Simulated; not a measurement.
# TiPt₃ in the zone of its parent lattice

TiPt₃ in the cubic space group Pm3̄m; a = 3.897 Å. Its primitive cell is four times as large as that of a simpler lattice with one atom a cell, if the elements that take turns on its sites are counted as one. Each dot is a state; its area is the share of a small-cell state that it holds at that k. Computed with r²SCAN (a plane-wave cutoff of 500 eV and 10 × 10 × 10 k-points). Zero is the Fermi level. Labels are those of the small cell's zone, taken as ideal.

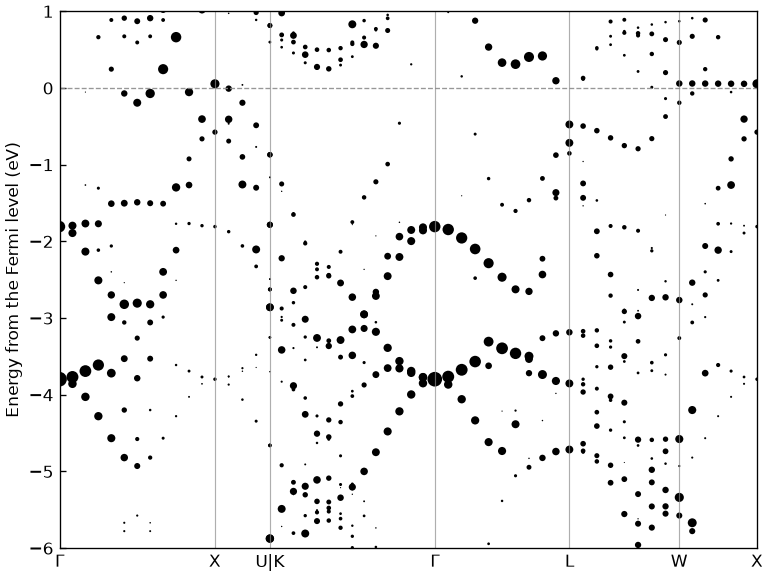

Levels that hold at least 0.8 of a state, those at one energy counted together, carry 33 % of the filled weight down to −5.0 eV, fragments under one half 33 %. Parts of the simple lattice's bands survive, others are split by the order. Deeper bands aren't counted, and may be mixed less or more.

At this cell the functional itself gives a pressure of 5 GPa. The run has no spin–orbit coupling, which matters for Pt.

The run (SCF, states at listed k-points, bands and DOS, r2SCAN, TiPt3, 4 atoms, k-mesh 10×10×10, cutoff 500 eV, dense mesh 12×12×12) took 6.5 s on 4 threads of Intel Xeon Platinum 8559C (Emerald Rapids), shared host.
